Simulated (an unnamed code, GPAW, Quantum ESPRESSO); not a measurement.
# Angle-resolved view of monolayer PbBiIO2, part 6 of 8

Aim: the bands that angle-resolved photoemission would see on monolayer PbBiIO2, and the vacuum level. Spin–orbit coupling is left out of the bands unless a step names it.

unnamed code, Quantum ESPRESSO 7.5 and GPAW 26.7.0; DFT, LDA, plane-wave PAW, default files, scalar-relativistic (the session's first sound run).

So far. Step 4 (Bands by layer): The largest force component on a free atom is 0.102 eV/Å. The relaxation held a dispersion term that this run leaves out, so the two needn't agree; the term doesn't enter the levels.

## 8. Quantum ESPRESSO: bands

Level of this step: DFT, LDA, plane waves, JTH PAW datasets, scalar-relativistic (Quantum ESPRESSO).

The bands are solved at chosen points on the fixed potential, and their plane-wave coefficients give each state's share by layer.

Input file bands.in:

```
&control
  calculation = 'bands'
  prefix = 'pes'
  outdir = './tmp'
  pseudo_dir = './pp'
  verbosity = 'high'
  tefield = .true.
  dipfield = .true.
/
&system
  ibrav = 0
  nat = 5
  ntyp = 4
  ecutwfc = 45.0
  ecutrho = 360.0
  occupations = 'smearing'
  nbnd = 32
  smearing = 'fd'
  degauss = 0.00147
  edir = 3
  emaxpos = 0.98
  eopreg = 0.04
  eamp = 0.0
/
&electrons
  conv_thr = 3e-08
  mixing_beta = 0.3
  electron_maxstep = 120
  mixing_mode = 'local-TF'
  diago_full_acc = .true.
/
ATOMIC_SPECIES
I 126.9045 I.LDA_PW-JTH.UPF
Bi 208.9804 Bi.LDA_PW-JTH.UPF
O 15.9990 O.LDA_PW-JTH.UPF
Pb 207.2000 Pb.LDA_PW-JTH.UPF
CELL_PARAMETERS angstrom
 4.073462000 0.000000000 0.000000000
 0.000000000 4.073462000 0.000000000
 0.000000000 0.000000000 19.633947315
ATOMIC_POSITIONS crystal
I 0.500000000 0.500000000 0.597626923
Bi 0.000000000 0.000000000 0.511233312
O 0.500000000 0.000000000 0.451343479
O 0.000000000 0.500000000 0.451343479
Pb 0.500000000 0.500000000 0.394910829
K_POINTS crystal
48
 0.50000000 0.50000000 0.00000000 1
 0.47500000 0.47500000 0.00000000 1
 0.45000000 0.45000000 0.00000000 1
 0.42500000 0.42500000 0.00000000 1
 0.40000000 0.40000000 0.00000000 1
 0.37500000 0.37500000 0.00000000 1
 ! [... 40 more points ...]
 0.50000000 0.42857143 0.00000000 1
 0.50000000 0.46428571 0.00000000 1
```

The run is started by

```bash
$ OMP_NUM_THREADS=1 mpirun -n 4 pw.x -nk 4 -in bands.in > bands.out
```

Output:

```text
[banner, memory and clock lines left out]
Program PWSCF v.7.5 starts

          URL

     Presently no symmetry can be used with electric field

     file I.LDA_PW-JTH.UPF: wavefunction(s)  0S 0P renormalized
     file Bi.LDA_PW-JTH.UPF: wavefunction(s)  6S 0S 6P 0P 5D 0D renormalized
     file O.LDA_PW-JTH.UPF: wavefunction(s)  0S 2P 0P renormalized
     file Pb.LDA_PW-JTH.UPF: wavefunction(s)  0S 6P 0P 5D 0D renormalized

     Atomic positions and unit cell read from directory:
     ./tmp/pes.save/

     G-vector sticks info

     bravais-lattice index     =            0
     lattice parameter (alat)  =       7.6977  a.u.
     unit-cell volume          =    2198.5258 (a.u.)^3
     number of atoms/cell      =            5
     number of atomic types    =            4
     number of electrons       =        48.00
     number of Kohn-Sham states=           32
     kinetic-energy cutoff     =      45.0000  Ry
     charge density cutoff     =     360.0000  Ry
     Exchange-correlation= SLA PW NOGX NOGC
                           (   1   4   0   0   0   0   0)

     celldm(1)=   7.697728  celldm(2)=   0.000000  celldm(3)=   0.000000
     celldm(4)=   0.000000  celldm(5)=   0.000000  celldm(6)=   0.000000

     crystal axes: (cart. coord. in units of alat)
               a(1) = (   1.000000   0.000000   0.000000 )
               a(2) = (   0.000000   1.000000   0.000000 )
               a(3) = (   0.000000   0.000000   4.819966 )

     reciprocal axes: (cart. coord. in units 2 pi/alat)
               b(1) = (  1.000000  0.000000  0.000000 )
               b(2) = (  0.000000  1.000000  0.000000 )
               b(3) = (  0.000000  0.000000  0.207470 )

     PseudoPot. # 1 for I  read from file:
     ./pp/I.LDA_PW-JTH.UPF
     Pseudo is Projector augmented-wave + core cor, Zval =  7.0
     Generated using ATOMPAW code
     Shape of augmentation charge: SINC**2
     Using radial grid of 1095 points,  4 beta functions with:
                l(1) =   0
                l(2) =   0
                l(3) =   1
                l(4) =   1
     Q(r) pseudized with 0 coefficients

     PseudoPot. # 2 for Bi read from file:
     ./pp/Bi.LDA_PW-JTH.UPF
     Pseudo is Projector augmented-wave + core cor, Zval = 15.0
     Generated using ATOMPAW code
     Shape of augmentation charge: BESSEL
     Using radial grid of 1131 points,  6 beta functions with:
                l(1) =   0
                l(2) =   0
                l(3) =   1
                l(4) =   1
                l(5) =   2
                l(6) =   2
     Q(r) pseudized with 0 coefficients

     PseudoPot. # 3 for O  read from file:
     ./pp/O.LDA_PW-JTH.UPF
     Pseudo is Projector augmented-wave + core cor, Zval =  6.0
     Generated using ATOMPAW code
     Shape of augmentation charge: SINC**2
     Using radial grid of  943 points,  4 beta functions with:
                l(1) =   0
                l(2) =   0
                l(3) =   1
                l(4) =   1
     Q(r) pseudized with 0 coefficients

     PseudoPot. # 4 for Pb read from file:
     ./pp/Pb.LDA_PW-JTH.UPF
     Pseudo is Projector augmented-wave + core cor, Zval = 14.0
     Generated using ATOMPAW code
     Shape of augmentation charge: BESSEL
     Using radial grid of 1130 points,  6 beta functions with:
                l(1) =   0
                l(2) =   0
                l(3) =   1
                l(4) =   1
                l(5) =   2
                l(6) =   2
     Q(r) pseudized with 0 coefficients

     atomic species   valence    mass     pseudopotential
     I                 7.00   126.90450     I ( 1.00)
     Bi               15.00   208.98040     Bi( 1.00)
     O                 6.00    15.99900     O ( 1.00)
     Pb               14.00   207.20000     Pb( 1.00)

     No symmetry found

                                    s                        frac. trans.

      isym =  1     identity

 cryst.   s( 1) = (     1          0          0      )
                  (     0          1          0      )
                  (     0          0          1      )

 cart.    s( 1) = (  1.0000000  0.0000000  0.0000000 )
                  (  0.0000000  1.0000000  0.0000000 )
                  (  0.0000000  0.0000000  1.0000000 )

   Cartesian axes

     site n.     atom                  positions (alat units)
         1        I      tau(   1) = (   0.5000000   0.5000000   2.8805413  )
         2        Bi     tau(   2) = (   0.0000000   0.0000000   2.4641271  )
         3        O      tau(   3) = (   0.5000000   0.0000000   2.1754601  )
         4        O      tau(   4) = (   0.0000000   0.5000000   2.1754601  )
         5        Pb     tau(   5) = (   0.5000000   0.5000000   1.9034567  )

   Crystallographic axes

     site n.     atom                  positions (cryst. coord.)
         1        I      tau(   1) = (  0.5000000  0.5000000  0.5976269  )
         2        Bi     tau(   2) = (  0.0000000  0.0000000  0.5112333  )
         3        O      tau(   3) = (  0.5000000  0.0000000  0.4513435  )
         4        O      tau(   4) = (  0.0000000  0.5000000  0.4513435  )
         5        Pb     tau(   5) = (  0.5000000  0.5000000  0.3949108  )

     number of k points=    48  Fermi-Dirac smearing, width (Ry)=  0.0015
                       cart. coord. in units 2pi/alat
        k(    1) = (   0.5000000   0.5000000   0.0000000), wk =   0.0416667
        k(    2) = (   0.4750000   0.4750000   0.0000000), wk =   0.0416667
        k(    3) = (   0.4500000   0.4500000   0.0000000), wk =   0.0416667
        k(    4) = (   0.4250000   0.4250000   0.0000000), wk =   0.0416667
        k(    5) = (   0.4000000   0.4000000   0.0000000), wk =   0.0416667
        k(    6) = (   0.3750000   0.3750000   0.0000000), wk =   0.0416667
        k(    7) = (   0.3500000   0.3500000   0.0000000), wk =   0.0416667
        k(    8) = (   0.3250000   0.3250000   0.0000000), wk =   0.0416667
        k(    9) = (   0.3000000   0.3000000   0.0000000), wk =   0.0416667
        k(   10) = (   0.2750000   0.2750000   0.0000000), wk =   0.0416667
        k(   11) = (   0.2500000   0.2500000   0.0000000), wk =   0.0416667
        k(   12) = (   0.2250000   0.2250000   0.0000000), wk =   0.0416667
        k(   13) = (   0.2000000   0.2000000   0.0000000), wk =   0.0416667
        k(   14) = (   0.1750000   0.1750000   0.0000000), wk =   0.0416667
        k(   15) = (   0.1500000   0.1500000   0.0000000), wk =   0.0416667
        k(   16) = (   0.1250000   0.1250000   0.0000000), wk =   0.0416667
[...]
cryst. coord.
[...]
k(   41) = (   0.5000000   0.2142857   0.0000000), wk =   0.0416667
        k(   42) = (   0.5000000   0.2500000   0.0000000), wk =   0.0416667
        k(   43) = (   0.5000000   0.2857143   0.0000000), wk =   0.0416667
        k(   44) = (   0.5000000   0.3214286   0.0000000), wk =   0.0416667
        k(   45) = (   0.5000000   0.3571429   0.0000000), wk =   0.0416667
        k(   46) = (   0.5000000   0.3928571   0.0000000), wk =   0.0416667
        k(   47) = (   0.5000000   0.4285714   0.0000000), wk =   0.0416667
        k(   48) = (   0.5000000   0.4642857   0.0000000), wk =   0.0416667

     Dense  grid:   253453 G-vectors     FFT dimensions: (  48,  48, 225)

     Smooth grid:    89763 G-vectors     FFT dimensions: (  36,  36, 160)

     The potential is recalculated from file :
     ./tmp/pes.save/charge-density

     negative rho (up, down):  4.996E-03 0.000E+00

     Adding external electric field

     Computed dipole along edir(3) :
        Elec. dipole         -0.2530 Ry au,         -0.6430 Debye
        Ion. dipole          -0.2552 Ry au,         -0.6486 Debye
        Dipole               -0.3840 Ry au,         -0.9761 Debye
        Dipole field         -0.0022 Ry au,

        Potential amp.        0.1564 Ry
        Total length         35.6187 bohr

     Starting wfcs are   60 randomized atomic wfcs
     Checking if some PAW data can be deallocated...
       PAW data deallocated on    3 nodes for type:  1
       PAW data deallocated on    3 nodes for type:  2
       PAW data deallocated on    2 nodes for type:  3
       PAW data deallocated on    3 nodes for type:  4

     Band Structure Calculation
     Davidson diagonalization with overlap

     Computing kpt #:     1  of    12 on this pool
     c_bands:  1 eigenvalues not converged

     Computing kpt #:     2  of    12 on this pool

     Computing kpt #:     3  of    12 on this pool

     Computing kpt #:     4  of    12 on this pool

     Computing kpt #:     5  of    12 on this pool

     Computing kpt #:     6  of    12 on this pool

     Computing kpt #:     7  of    12 on this pool

     Computing kpt #:     8  of    12 on this pool

     Computing kpt #:     9  of    12 on this pool

     Computing kpt #:    10  of    12 on this pool

     Computing kpt #:    11  of    12 on this pool

     Computing kpt #:    12  of    12 on this pool

     ethr =  6.25E-11,  avg # of iterations = 79.4

     End of band structure calculation

          k = 0.5000 0.5000 0.0000 ( 11232 PWs)   bands (ev):

   -23.4374 -23.4374 -23.3585 -23.3332 -23.3043 -18.4976 -18.4973 -16.7954
   -16.7614 -16.7494 -16.2517 -16.2517 -12.1124 -11.6980  -9.5269  -5.3252
    -5.3250  -4.4641  -3.0718  -3.0717  -3.0229  -2.6125  -2.3529  -1.5797
     1.7841   1.7841   2.9518   3.9681   3.9683   4.7973   4.9561   7.3061

          k = 0.4750 0.4750 0.0000 ( 11212 PWs)   bands (ev):

   -23.4373 -23.4371 -23.3586 -23.3330 -23.3049 -18.5031 -18.4958 -16.7949
   -16.7630 -16.7497 -16.2579 -16.2482 -12.1163 -11.6881  -9.5139  -5.3629
    -5.3166  -4.4234  -3.1420  -3.0761  -2.9276  -2.6230  -2.3632  -1.5914
     1.7685   1.8098   2.9577   3.9636   3.9693   4.8497   4.9280   7.0667

          k = 0.4500 0.4500 0.0000 ( 11204 PWs)   bands (ev):

   -23.4369 -23.4361 -23.3590 -23.3325 -23.3068 -18.5197 -18.4910 -16.7931
   -16.7676 -16.7507 -16.2760 -16.2378 -12.1285 -11.6583  -9.4751  -5.4537
    -5.2911  -4.3319  -3.1891  -3.0943  -2.7983  -2.6518  -2.3892  -1.6258
     1.7264   1.8847   2.9692   3.9600   3.9723   4.8473   4.9940   6.7773

          k = 0.4250 0.4250 0.0000 ( 11212 PWs)   bands (ev):

   -23.4362 -23.4345 -23.3595 -23.3316 -23.3100 -18.5471 -18.4832 -16.7904
   -16.7748 -16.7524 -16.3046 -16.2211 -12.1504 -11.6092  -9.4106  -5.5622
    -5.2492  -4.2455  -3.1688  -3.1415  -2.6874  -2.6609  -2.4204  -1.6806
     1.6675   2.0029   2.9743   3.9693   3.9767   4.7257   5.2067   6.4833

          k = 0.4000 0.4000 0.0000 ( 11204 PWs)   bands (ev):

[...]
k = 0.3750 0.3750 0.0000 ( 11220 PWs)   bands (ev):

[...]
k = 0.3500 0.3500 0.0000 ( 11230 PWs)   bands (ev):

[...]
k = 0.3250 0.3250 0.0000 ( 11216 PWs)   bands (ev):

[...]
k = 0.3000 0.3000 0.0000 ( 11216 PWs)   bands (ev):

[...]
k = 0.2750 0.2750 0.0000 ( 11212 PWs)   bands (ev):

[...]
k = 0.2500 0.2500 0.0000 ( 11208 PWs)   bands (ev):

[...]
k = 0.2250 0.2250 0.0000 ( 11188 PWs)   bands (ev):

[...]
k = 0.2000 0.2000 0.0000 ( 11194 PWs)   bands (ev):

[...]
k = 0.1750 0.1750 0.0000 ( 11197 PWs)   bands (ev):

[...]
k = 0.1500 0.1500 0.0000 ( 11207 PWs)   bands (ev):

[...]
k = 0.1250 0.1250 0.0000 ( 11213 PWs)   bands (ev):

[...]
k = 0.5000 0.2143 0.0000 ( 11224 PWs)   bands (ev):

[...]
k = 0.5000 0.2500 0.0000 ( 11240 PWs)   bands (ev):

[...]
k = 0.5000 0.2857 0.0000 ( 11236 PWs)   bands (ev):

[...]
k = 0.5000 0.3214 0.0000 ( 11236 PWs)   bands (ev):

[...]
k = 0.5000 0.3571 0.0000 ( 11232 PWs)   bands (ev):

[...]
k = 0.5000 0.3929 0.0000 ( 11214 PWs)   bands (ev):

[...]
k = 0.5000 0.4286 0.0000 ( 11222 PWs)   bands (ev):

   -23.4376 -23.4353 -23.3590 -23.3325 -23.3069 -18.5101 -18.5008 -16.7931
   -16.7681 -16.7503 -16.2586 -16.2556 -12.1277 -11.6583  -9.4747  -5.4408
    -5.3127  -4.3151  -3.2221  -3.0615  -2.8039  -2.6531  -2.3932  -1.6235
     1.7041   1.9110   2.9651   3.9443   3.9936   4.8487   4.9946   6.8446

          k = 0.5000 0.4643 0.0000 ( 11220 PWs)   bands (ev):

   -23.4375 -23.4369 -23.3586 -23.3330 -23.3049 -18.5006 -18.4984 -16.7948
   -16.7631 -16.7497 -16.2535 -16.2527 -12.1163 -11.6879  -9.5137  -5.3588
    -5.3219  -4.4215  -3.1486  -3.0691  -2.9281  -2.6232  -2.3638  -1.5914
     1.7621   1.8167   2.9575   3.9584   3.9749   4.8505   4.9277   7.0929

     XML data file, pseudopotentials, collected wavefunctions

     PAW routines
```

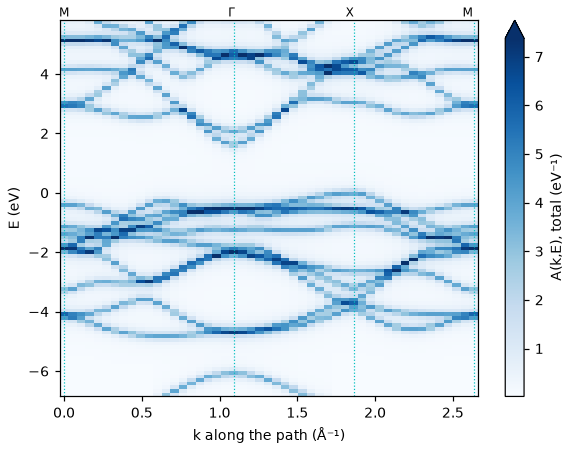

A(k,E), total over k along the path and E. Zero: valence-band maximum.

Peaks of A(k,E) at the labelled points: for each region the eleven nearest the zero at most, each over 6 % of that point's highest, and the highest may be left out; weight and spread sum the levels within three half widths or 0.3 eV, so near peaks share levels. Peaks of the spectral function, the first 40 of 104 rows:

```csv
point,weight on,E (eV),A (1/eV),weight near the peak,rms spread of levels (eV)
M,total,-4.13,8,2,0
M,total,-3.27,4.1,1,0
M,total,-1.87,11.27,3,0.023
M,total,-1.43,4.693,2,0.13
M,total,-1.17,4.516,2,0.13
M,total,-0.39,4.093,1,0
M,total,2.97,7.964,2,0
M,total,4.15,4.057,1,0
M,total,5.15,7.946,2,0
M,top,-4.13,1.358,0.339,0
M,top,-3.27,0.677,0.162,0
M,top,-1.87,5.342,1.383,0.014
M,top,-0.39,2.197,0.548,0
M,top,2.97,1.311,0.328,0
M,top,4.15,1.718,0.431,0
M,top,5.15,1.201,0.303,0
M,middle,-4.13,2.903,0.729,0
M,middle,-3.27,0.678,0.162,0
M,middle,-1.85,1.464,0.39,0.024
M,middle,-1.41,1.141,0.496,0.13
M,middle,-1.17,1.071,0.496,0.13
M,middle,-0.39,0.307,0.071,0
M,middle,2.97,1.794,0.451,0
M,middle,4.15,1.035,0.256,0
M,middle,5.15,1.811,0.458,0
M,bottom,-4.13,2.368,0.594,0
M,bottom,-3.27,0.675,0.161,0
M,bottom,-1.85,3.001,0.806,0.023
M,bottom,-1.43,0.922,0.38,0.13
M,bottom,-1.17,0.878,0.38,0.13
M,bottom,-0.39,0.464,0.11,0
M,bottom,2.97,3.575,0.9,0
M,bottom,4.15,0.329,0.07,0
M,bottom,5.15,3.769,0.946,0
Γ,total,-6.09,3.986,1,0
Γ,total,-4.67,7.99,2,0
Γ,total,-2.03,8.572,3,0.087
Γ,total,-1.85,5.432,3,0.087
Γ,total,-1.23,4.273,1,0
Γ,total,-0.51,10.53,3,0.031
```

Levels are drawn here with a half width of 0.08 eV, so heights of A(k,E) don't compare between steps with other widths.

[end of part 6 of 8]

[Logs are printed without paths, hosts, clocks, repeated set-up lines and the standing remarks that a program may print on its own settings, such as how far it seeks lower states.]

[Hosts, paths, dates, database ids (printed as entryN), source tags and the programs' standing remarks are cut or masked in the printed files.]

[Maps of the electrostatic potential energy from the unnamed code leave out the sawtooth potential of an applied field or a dipole correction, so their vacuum need not be flat; work functions include it.]
